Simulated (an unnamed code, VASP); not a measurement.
# CsH: VASP beside the unnamed code

Aim: how closely do two programs agree when they are given the same cell, functional and k mesh? The cell comes out of the VASP series on this material, whose earlier steps may have relaxed, scaled or displaced it; both programs get it as it stands.

Method: plane waves, with VASP 6.6.1 beside it; zone-centre phonons at LDA and band structure at HSE06, in the unnamed code.

### Step 1. The starting structure

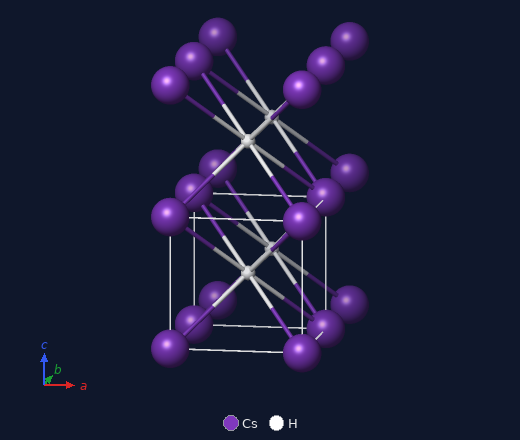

The starting structure, seen slightly off an axis (caesium purple, hydrogen white). 1×2×2 cells are drawn. Some periodic images of atoms are drawn too.

Structure file:

```cif
data_structure
_symmetry_space_group_name_H-M 'Pm-3m'
_symmetry_Int_Tables_number 221
_cell_length_a 3.8184
_cell_length_b 3.8184
_cell_length_c 3.8184
_cell_angle_alpha 90.000
_cell_angle_beta 90.000
_cell_angle_gamma 90.000
_cell_volume 55.67
loop_
_atom_site_label
_atom_site_type_symbol
_atom_site_symmetry_multiplicity
_atom_site_Wyckoff_symbol
_atom_site_fract_x
_atom_site_fract_y
_atom_site_fract_z
_atom_site_occupancy
Cs1 Cs 1 a 0.00000 0.00000 0.00000 1
H1 H 1 b 0.50000 0.50000 0.50000 1
```

### Step 2. VASP: zone-centre phonons, LDA

Second derivatives magnify differences that forces hide, and they need a tight electronic threshold.

Lines of VASP's logs that name or quote its potential files are left out.

Input file INCAR:

```
SYSTEM = CsH
PREC = Accurate
ENCUT = 400
EDIFF = 1E-08
NELM = 100
ISMEAR = 0
SIGMA = 0.02
LREAL = .FALSE.
ALGO = Normal
GGA = CA
NBANDS = 11
LORBIT = 11
LWAVE = .FALSE.
LCHARG = .FALSE.
KPAR = 4
IBRION = 8
LEPSILON = .TRUE.
```

Input file POSCAR:

```
CsH
1.0
    3.8184090000      0.0000000000      0.0000000000
    0.0000000000      3.8184090000      0.0000000000
    0.0000000000      0.0000000000      3.8184090000
Cs H
1 1
Direct
    0.0000000000      0.0000000000      0.0000000000
    0.5000000000      0.5000000000      0.5000000000
```

Input file KPOINTS:

```
Automatic mesh
0
Gamma
10 10 10
0 0 0
```

PAW data sets: Cs_sv and H (LDA family, release 64).

Launch:

```bash
> mpirun -np 4 vasp_std
```

Numbers of over 12 decimals in the logs are rounded to 6 here.

The log of the run:

```text
[banner, memory and clock lines left out]
running    4 mpi-ranks, on    1 nodes
 distrk:  each k-point on    1 cores,    4 groups
 distr:  one band on    1 cores,    1 groups

 POSCAR found type information on POSCAR CsH
 POSCAR found :  2 types and       2 ions
 LDA part: xc-table for (Slater(with rela. corr.)+CA(PZ))
 , standard interpolation
 POSCAR, INCAR and KPOINTS ok, starting setup
 FFT: planning ... GRIDC
 FFT: planning ... GRID_SOFT
 FFT: planning ... GRID
 WAVECAR not read
 entering main loop
       N       E                     dE             d eps       ncg     rms          rms(c)
DAV:   1     0.368367076695E+02    0.36837E+02   -0.37331E+03  1232   0.633E+02
DAV:   2    -0.304175842548E+01   -0.39878E+02   -0.38364E+02  1531   0.113E+02
DAV:   3    -0.558166821359E+01   -0.25399E+01   -0.25365E+01  1475   0.304E+01
DAV:   4    -0.559732828950E+01   -0.15660E-01   -0.15659E-01  1379   0.287E+00
DAV:   5    -0.559738612205E+01   -0.57833E-04   -0.57832E-04  1470   0.180E-01    0.323E+00
DAV:   6    -0.502588591765E+01    0.57150E+00   -0.59033E-01  1360   0.289E+00    0.130E+00
DAV:   7    -0.490087786438E+01    0.12501E+00   -0.49702E-01  1373   0.252E+00    0.503E-01
DAV:   8    -0.490732400784E+01   -0.64461E-02   -0.45737E-02  1325   0.887E-01    0.235E-01
DAV:   9    -0.490357075619E+01    0.37533E-02   -0.72830E-03  1361   0.329E-01    0.359E-02
DAV:  10    -0.490361584092E+01   -0.45085E-04   -0.82960E-04  1331   0.115E-01    0.187E-02
DAV:  11    -0.490361660120E+01   -0.76028E-06   -0.20597E-05  1325   0.174E-02    0.684E-03
DAV:  12    -0.490361524809E+01    0.13531E-05   -0.47892E-06  1435   0.876E-03    0.274E-03
DAV:  13    -0.490361527804E+01   -0.29947E-07   -0.34177E-07  1352   0.267E-03    0.141E-03
DAV:  14    -0.490361526607E+01    0.11969E-07   -0.35676E-08  1328   0.833E-04    0.444E-04
DAV:  15    -0.490361526673E+01   -0.66757E-09   -0.68936E-09   854   0.356E-04
   1 F= -.49036153E+01 E0= -.49036153E+01  d E =-.284450E-31
 Linear response reoptimize wavefunctions to high precision
DAV:   1    -0.490361526673E+01    0.95497E-11   -0.40498E-10   859   0.107E-04
 Linear response G [H, r] |phi>, progress :
  Direction:   1
       N       E                     dE             d eps       ncg     rms
RMM:   1    -0.395586629984E+02   -0.39559E+02    0.20252E+02  2564   0.555E+01
RMM:   2    -0.409633582424E+02   -0.14047E+01   -0.15438E+00  2075   0.762E+00
RMM:   3    -0.409728494559E+02   -0.94912E-02   -0.61235E-02  2134   0.106E+00
RMM:   4    -0.409731662774E+02   -0.31682E-03   -0.35056E-03  2247   0.214E-01
RMM:   5    -0.409731902978E+02   -0.24020E-04   -0.22106E-04  2264   0.427E-02
RMM:   6    -0.409731903959E+02   -0.98113E-07   -0.10946E-05  2061   0.853E-03
RMM:   7    -0.409731903665E+02    0.29375E-07   -0.99512E-07  1912   0.202E-03
RMM:   8    -0.409731903646E+02    0.18887E-08   -0.83796E-08  1816   0.435E-04
 Linear response G [H, r] |phi>, progress :
  Direction:   2
       N       E                     dE             d eps       ncg     rms
RMM:   1    -0.415602413181E+02   -0.41560E+02    0.17310E+02  2517   0.550E+01
RMM:   2    -0.432889947129E+02   -0.17288E+01   -0.16935E+00  2074   0.864E+00
RMM:   3    -0.433192784256E+02   -0.30284E-01   -0.33929E-02  2184   0.980E-01
RMM:   4    -0.433198998320E+02   -0.62141E-03   -0.22201E-03  2308   0.217E-01
RMM:   5    -0.433199604847E+02   -0.60653E-04   -0.70481E-05  2317   0.345E-02
RMM:   6    -0.433199616371E+02   -0.11524E-05   -0.27022E-06  2201   0.660E-03
RMM:   7    -0.433199616849E+02   -0.47791E-07   -0.89156E-08  1930   0.119E-03
RMM:   8    -0.433199616861E+02   -0.11837E-08    0.24820E-08  1875   0.267E-04
 Linear response G [H, r] |phi>, progress :
  Direction:   3
       N       E                     dE             d eps       ncg     rms
RMM:   1    -0.441773529270E+02   -0.44177E+02    0.89716E+01  2432   0.507E+01
RMM:   2    -0.461016698355E+02   -0.19243E+01   -0.12449E+00  2052   0.764E+00
RMM:   3    -0.461451006613E+02   -0.43431E-01   -0.19768E-02  2147   0.806E-01
RMM:   4    -0.461455008994E+02   -0.40024E-03   -0.12353E-03  2214   0.156E-01
RMM:   5    -0.461455365602E+02   -0.35661E-04   -0.43381E-05  2183   0.258E-02
RMM:   6    -0.461455373516E+02   -0.79138E-06   -0.16539E-06  2032   0.529E-03
RMM:   7    -0.461455373999E+02   -0.48336E-07   -0.61754E-08  1699   0.956E-04
RMM:   8    -0.461455374011E+02   -0.11752E-08   -0.59690E-10  1670   0.209E-04
 Linear response to external field (no local field effect), progress :
  Direction:   1
       N       E                     dE             d eps       ncg     rms          rms(c)
RMM:   1    -0.547155418137E+00   -0.54716E+00   -0.15846E+00  2824   0.264E+00
RMM:   2    -0.545395675842E+00    0.17597E-02   -0.14683E-02  2036   0.462E-01
RMM:   3    -0.545357446398E+00    0.38229E-04   -0.10019E-03  2006   0.651E-02
RMM:   4    -0.545366309401E+00   -0.88630E-05   -0.40618E-05  2090   0.101E-02
RMM:   5    -0.545366530589E+00   -0.22119E-06   -0.13423E-06  1740   0.181E-03
RMM:   6    -0.545366525137E+00    0.54522E-08   -0.95986E-08  1409   0.431E-04
 change of polarisation eV/A/(eV/A) component  1 :     1.091     0.225    -0.009
 dielectric tensor                  component  1 :     4.545     0.731    -0.030
 Linear response to external field (no local field effect), progress :
  Direction:   2
[...]
RMM:   1    -0.481517029752E+00   -0.48152E+00   -0.12403E+00  6177   0.258E+00
RMM:   2    -0.478515129852E+00    0.30019E-02   -0.10821E-02  4530   0.423E-01    0.934E-01
RMM:   3    -0.457100646955E+00    0.21414E-01   -0.23271E-02  4384   0.778E-01    0.505E-01
RMM:   4    -0.476704293851E+00   -0.19604E-01   -0.18658E-02  4401   0.706E-01    0.123E-01
RMM:   5    -0.488109358278E+00   -0.11405E-01   -0.10288E-03  4369   0.177E-01    0.170E-02
RMM:   6    -0.488270844029E+00   -0.16149E-03   -0.16785E-05  4726   0.212E-02    0.803E-03
RMM:   7    -0.488756989992E+00   -0.48615E-03   -0.18757E-06  4601   0.804E-03    0.698E-04
RMM:   8    -0.488781085079E+00   -0.24095E-04   -0.65965E-08  4841   0.100E-03    0.337E-04
RMM:   9    -0.488771722657E+00    0.93624E-05   -0.64127E-09  4936   0.503E-04    0.503E-05
RMM:  10    -0.488770647184E+00    0.10755E-05   -0.70673E-10  3707   0.633E-05    0.209E-05
RMM:  11    -0.488770306129E+00    0.34105E-06    0.23084E-09  3316   0.604E-05    0.582E-06
 change of polarisation eV/A/(eV/A) component  1 :     0.882     0.059    -0.066
 dielectric tensor                  component  1 :     3.868     0.190    -0.216
 Linear response to external field, progress :
  Direction:   2
       N       E                     dE             d eps       ncg     rms          rms(c)
RMM:   1    -0.481515519875E+00   -0.48152E+00   -0.12403E+00  6181   0.258E+00
RMM:   2    -0.478515160415E+00    0.30004E-02   -0.10822E-02  4530   0.424E-01    0.934E-01
RMM:   3    -0.457100549912E+00    0.21415E-01   -0.23271E-02  4385   0.778E-01    0.505E-01
RMM:   4    -0.476704078871E+00   -0.19604E-01   -0.18657E-02  4400   0.706E-01    0.123E-01
RMM:   5    -0.488109421548E+00   -0.11405E-01   -0.10288E-03  4363   0.177E-01    0.170E-02
RMM:   6    -0.488270787614E+00   -0.16137E-03   -0.16782E-05  4721   0.212E-02    0.803E-03
RMM:   7    -0.488756967891E+00   -0.48618E-03   -0.18761E-06  4594   0.804E-03    0.698E-04
RMM:   8    -0.488781069876E+00   -0.24102E-04   -0.65951E-08  4814   0.100E-03    0.337E-04
RMM:   9    -0.488771700658E+00    0.93692E-05   -0.66114E-09  4950   0.503E-04    0.503E-05
RMM:  10    -0.488770621153E+00    0.10795E-05    0.27251E-10  3700   0.634E-05    0.210E-05
RMM:  11    -0.488770281961E+00    0.33919E-06    0.15574E-08  3323   0.607E-05    0.597E-06
 change of polarisation eV/A/(eV/A) component  2 :     0.058     0.882    -0.066
 dielectric tensor                  component  2 :     0.189     3.868    -0.215
 Linear response to external field, progress :
  Direction:   3
       N       E                     dE             d eps       ncg     rms          rms(c)
RMM:   1    -0.481515363571E+00   -0.48152E+00   -0.12403E+00  6182   0.258E+00
RMM:   2    -0.478515091894E+00    0.30003E-02   -0.10821E-02  4529   0.423E-01    0.934E-01
RMM:   3    -0.457100598996E+00    0.21414E-01   -0.23271E-02  4383   0.778E-01    0.505E-01
RMM:   4    -0.476704213083E+00   -0.19604E-01   -0.18658E-02  4404   0.706E-01    0.123E-01
RMM:   5    -0.488109339803E+00   -0.11405E-01   -0.10288E-03  4369   0.177E-01    0.170E-02
RMM:   6    -0.488270805326E+00   -0.16147E-03   -0.16784E-05  4729   0.212E-02    0.803E-03
RMM:   7    -0.488756951660E+00   -0.48615E-03   -0.18764E-06  4593   0.804E-03    0.698E-04
RMM:   8    -0.488781062806E+00   -0.24111E-04   -0.66469E-08  4826   0.100E-03    0.337E-04
RMM:   9    -0.488771697635E+00    0.93652E-05   -0.81502E-09  4943   0.503E-04    0.502E-05
RMM:  10    -0.488770620741E+00    0.10769E-05   -0.79624E-10  3695   0.632E-05    0.210E-05
RMM:  11    -0.488770282986E+00    0.33775E-06    0.96043E-09  3278   0.605E-05    0.587E-06
 change of polarisation eV/A/(eV/A) component  3 :     0.006    -0.014     0.882
 dielectric tensor                  component  3 :     0.020    -0.045     3.868
 Linear response DOF=           2
 Linear response progress:
  Degree of freedom:   1/  2
       N       E                     dE             d eps       ncg     rms          rms(c)
RMM:   1    -0.165789864273E+00   -0.16579E+00    0.11131E-01  4743   0.193E+00
RMM:   2    -0.167907079005E+00   -0.21172E-02   -0.18639E-03  4367   0.288E-01    0.131E-02
RMM:   3    -0.167872168589E+00    0.34910E-04   -0.31641E-05  4824   0.366E-02    0.562E-03
RMM:   4    -0.167814438286E+00    0.57730E-04   -0.39838E-06  4803   0.124E-02    0.184E-03
RMM:   5    -0.167802999171E+00    0.11439E-04   -0.11362E-07  4864   0.212E-03    0.485E-04
RMM:   6    -0.167800865180E+00    0.21340E-05   -0.84059E-09  4932   0.590E-04    0.794E-05
RMM:   7    -0.167800415230E+00    0.44995E-06   -0.22858E-10  4894   0.741E-05    0.150E-05
RMM:   8    -0.167800303154E+00    0.11208E-06   -0.30216E-11  5127   0.210E-05    0.491E-06
RMM:   9    -0.167800347503E+00   -0.44349E-07    0.13736E-11  4873   0.407E-06    0.492E-07
RMM:  10    -0.167800339616E+00    0.78867E-08    0.60880E-11  3709   0.122E-06    0.170E-07
 first order change of Fermi-energy   0.57510E-03
 force on displaced ion       1 direction 1 :  -0.305  -0.000   0.000
 Born effective charge ion    1 direction 1 :   1.165   0.000   0.000
 Linear response progress:
  Degree of freedom:   2/  2
       N       E                     dE             d eps       ncg     rms          rms(c)
RMM:   1    -0.148294521197E-01   -0.14829E-01   -0.86141E-03  5298   0.292E-01
RMM:   2    -0.145688165182E-01    0.26064E-03   -0.24150E-04  4484   0.494E-02    0.616E-02
RMM:   3    -0.148499138078E-01   -0.28110E-03   -0.51458E-05  4205   0.243E-02    0.354E-02
RMM:   4    -0.154334890049E-01   -0.58358E-03   -0.69471E-05  4167   0.287E-02    0.286E-03
RMM:   5    -0.154616078584E-01   -0.28119E-04   -0.11443E-06  4547   0.540E-03    0.108E-03
RMM:   6    -0.154467317715E-01    0.14876E-04   -0.33085E-08  4362   0.771E-04    0.299E-04
RMM:   7    -0.154509939177E-01   -0.42621E-05   -0.78870E-09  4587   0.468E-04    0.378E-05
RMM:   8    -0.154510983454E-01   -0.10443E-06   -0.14942E-10  4805   0.642E-05    0.630E-06
RMM:   9    -0.154510609653E-01    0.37380E-07   -0.46476E-12  4762   0.115E-05    0.265E-06
RMM:  10    -0.154510385099E-01    0.22455E-07   -0.21472E-12  4343   0.285E-06    0.327E-07
RMM:  11    -0.154510438670E-01   -0.53571E-08   -0.26003E-12  2770   0.841E-07    0.100E-07
 first order change of Fermi-energy   0.25264E-03
 force on displaced ion       2 direction 1 :  -0.298   0.000  -0.000
 Born effective charge ion    2 direction 1 :  -1.164   0.000   0.000
 Born effective charges drift removed
 Linear response finished
```

OUTCAR, selected parts (step 2):

```text
ion  position               nearest neighbor table
   1  0.000  0.000  0.000-
   2  0.500  0.500  0.500-

  LATTYP: Found a simple cubic cell.
 ALAT       =     3.8184090000

 Subroutine GETGRP returns: Found 48 space group operations
 (whereof 48 operations were pure point group operations)

The static configuration has the point symmetry O_h .

 Found     56 irreducible k-points:

   k-points           NKPTS =     56   k-points in BZ     NKDIM =     56   number of bands    NBANDS=     11

   dimension x,y,z NGX =    28 NGY =   28 NGZ =   28
   dimension x,y,z NGXF=    56 NGYF=   56 NGZF=   56

   ENCUT  =  400.0 eV  29.40 Ry    5.42 a.u.   6.23  6.23  6.23*2*pi/ulx,y,z

   NELECT =      10.0000    total number of electrons

 k-points in reciprocal lattice and weights: Automatic mesh
   0.00000000  0.00000000  0.00000000       0.001
   0.10000000  0.00000000  0.00000000       0.006
   0.20000000  0.00000000  0.00000000       0.006
   0.30000000  0.00000000  0.00000000       0.006
   0.40000000  0.00000000  0.00000000       0.006
   0.50000000  0.00000000  0.00000000       0.003
   0.10000000  0.10000000  0.00000000       0.012
   0.20000000  0.10000000  0.00000000       0.024
   0.30000000  0.10000000  0.00000000       0.024
[...]
0.50000000  0.50000000  0.40000000       0.006
   0.50000000  0.50000000  0.50000000       0.001

 average (electrostatic) potential at core
       1 -49.4730       2 -32.3704

  Total       -0.6890730     -0.6890730     -0.6890730      0.0000000      0.0000000      0.0000000
  in kB      -19.8302634    -19.8302634    -19.8302634      0.0000000      0.0000000      0.0000000
  external PRESSURE =     -19.8302634 kB  Pullay stress =       0.0000000 kB

  energy-cutoff  :      400.00
  volume of cell :       55.67
      direct lattice vectors                 reciprocal lattice vectors
     3.818409000  0.000000000  0.000000000     0.261889179  0.000000000  0.000000000
     0.000000000  3.818409000  0.000000000     0.000000000  0.261889179  0.000000000
     0.000000000  0.000000000  3.818409000     0.000000000  0.000000000  0.261889179

 POSITION                                       TOTAL-FORCE (eV/Angst)
 -----------------------------------------------------------------------------------
      0.00000      0.00000      0.00000         0.000000      0.000000      0.000000
      1.90920      1.90920      1.90920         0.000000      0.000000      0.000000
 -----------------------------------------------------------------------------------
    total drift:                                0.000000      0.000000      0.000000

 MACROSCOPIC STATIC DIELECTRIC TENSOR (including local field effects in DFT)
 ------------------------------------------------------
           3.867929     0.000000     0.000000
          -0.000000     3.867929     0.000000
           0.000000     0.000000     3.867929
 ------------------------------------------------------

 PIEZOELECTRIC TENSOR (including local field effects)  for field in x, y, z        (C/m^2)
          XX          YY          ZZ          XY          YZ          ZX
  --------------------------------------------------------------------------------
  x     0.00000     0.00000     0.00000     0.00000     0.00000     0.00000
  y     0.00000     0.00000     0.00000     0.00000     0.00000     0.00000
  z     0.00000     0.00000     0.00000     0.00000     0.00000     0.00000

 BORN EFFECTIVE CHARGES (including local field effects) (in |e|, cummulative output)
 ---------------------------------------------------------------------------------
 ion    1
    1     1.16450     0.00000     0.00000
    2    -0.00000     1.16450    -0.00000
    3     0.00000     0.00000     1.16450
 ion    2
    1    -1.16450    -0.00000    -0.00000
    2     0.00000    -1.16450     0.00000
    3    -0.00000    -0.00000    -1.16450

 Eigenvectors and eigenvalues of the dynamical matrix
 ----------------------------------------------------

   1 f  =    8.562666 THz    53.800818 2PiTHz  285.619797 cm-1    35.412326 meV
             X         Y         Z           dx          dy          dz
      0.000000  0.000000  0.000000    -0.000000    0.087530   -0.000000
      1.909204  1.909204  1.909204    -0.000000   -0.996162    0.000000

   2 f  =    8.562666 THz    53.800818 2PiTHz  285.619797 cm-1    35.412326 meV
             X         Y         Z           dx          dy          dz
      0.000000  0.000000  0.000000    -0.000000   -0.000000   -0.087530
      1.909204  1.909204  1.909204     0.000000    0.000000    0.996162

   3 f  =    8.562666 THz    53.800818 2PiTHz  285.619797 cm-1    35.412326 meV
             X         Y         Z           dx          dy          dz
      0.000000  0.000000  0.000000     0.087530   -0.000000   -0.000000
      1.909204  1.909204  1.909204    -0.996162    0.000000    0.000000

   4 f/i=    0.009550 THz     0.060002 2PiTHz    0.318540 cm-1     0.039494 meV
             X         Y         Z           dx          dy          dz
      0.000000  0.000000  0.000000    -0.000000   -0.000000   -0.996162
      1.909204  1.909204  1.909204     0.000000    0.000000   -0.087530

   5 f/i=    0.009550 THz     0.060002 2PiTHz    0.318540 cm-1     0.039494 meV
             X         Y         Z           dx          dy          dz
      0.000000  0.000000  0.000000     0.000000   -0.996162    0.000000
      1.909204  1.909204  1.909204     0.000000   -0.087530    0.000000

   6 f/i=    0.009550 THz     0.060002 2PiTHz    0.318540 cm-1     0.039494 meV
             X         Y         Z           dx          dy          dz
      0.000000  0.000000  0.000000    -0.996162   -0.000000   -0.000000
      1.909204  1.909204  1.909204    -0.087530    0.000000    0.000000

 MACROSCOPIC STATIC DIELECTRIC TENSOR IONIC CONTRIBUTION
 ------------------------------------------------------
          14.614900    -0.000000     0.000000
          -0.000000    14.614900     0.000000
           0.000000     0.000000    14.614900
 ------------------------------------------------------

 ELASTIC MODULI CONTR FROM IONIC RELAXATION (kBar)
 Direction    XX          YY          ZZ          XY          YZ          ZX
 --------------------------------------------------------------------------------
 XX           0.0000      0.0000      0.0000      0.0000      0.0000      0.0000
 YY           0.0000      0.0000      0.0000      0.0000      0.0000      0.0000
 ZZ           0.0000      0.0000      0.0000      0.0000      0.0000      0.0000
 XY           0.0000      0.0000      0.0000      0.0000      0.0000      0.0000
 YZ           0.0000      0.0000      0.0000      0.0000      0.0000      0.0000
 ZX           0.0000      0.0000      0.0000      0.0000      0.0000      0.0000
 --------------------------------------------------------------------------------

 PIEZOELECTRIC TENSOR IONIC CONTR  for field in x, y, z        (C/m^2)
          XX          YY          ZZ          XY          YZ          ZX
  --------------------------------------------------------------------------------
  x     0.00000     0.00000     0.00000     0.00000     0.00000     0.00000
  y     0.00000     0.00000     0.00000     0.00000     0.00000     0.00000
  z     0.00000     0.00000     0.00000     0.00000     0.00000     0.00000
```

(Part 1 of 2 ends here.)

[Lines on the potential files, build, host, timing and source positions are cut from VASP's logs without a mark.]

[Logs are printed without paths, hosts, clocks, repeated set-up lines and the standing remarks that a program may print on its own settings, such as how far it seeks lower states.]

[Hosts, paths, dates, database ids (printed as entryN), source tags and the programs' standing remarks are cut or masked in the printed files.]
